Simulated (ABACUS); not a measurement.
System: I, space group Fmmm (No. 69).

Structure:
```yaml
crystal:
  lattice:
    - [0.00000, 2.36560, 3.90984]
    - [2.19225, 0.00000, 3.90984]
    - [2.19225, 2.36560, 0.00000]
  atoms:
    - { symbol: I, position: [0.00000, 0.00000, 0.00000] }
```

Method: DFT in plane waves or numerical atomic orbitals with pseudopotentials, no spin polarisation; energies at scaled volumes of the given cell, shape and fractions fixed, counted from the fit's minimum, third-order Birch-Murnaghan fit (ABACUS 3.10.1). Level: M06-L.

```tsv
setting	value
k mesh	6×6×6
occupations	Fermi–Dirac
smearing width	0.05 eV
potentials	SG15 ONCV 1.2 PBE
wave cutoff	1116 eV
density cutoff	4463 eV
program settings	basis pw
```

Describe the result: the energy and pressure against volume. The volume takes the values 38.12, 39.74, 41.36, 42.99 Å³/atom.

A third-order Birch–Murnaghan fit gives V0 = 42.33 Å³/atom, B0 = 26.2 GPa and B′ = 4.7. The energy falls from 41.75 meV/atom at volume 38.12 Å³/atom to 0.80 meV/atom at 42.99 Å³/atom. The pressure falls from 3.37 GPa at volume 38.12 Å³/atom to −0.45 GPa at 42.99 Å³/atom, and changes sign near 42.3 Å³/atom.

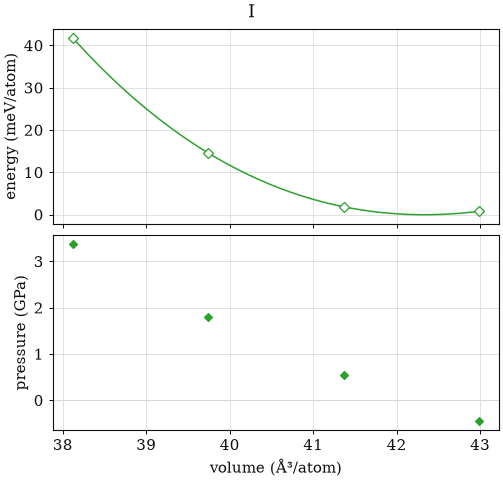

Keep in mind: shape and atomic fractions are frozen while scaling, which makes layered, chain and framework solids too stiff.

Timing: 4 of the runs behind this (M06-L equation of state) took 27 to 36 s of wall time each, on 4 MPI ranks of AMD EPYC 9R45 (Zen 5). The hosts were shared with other jobs, which can slow a run.
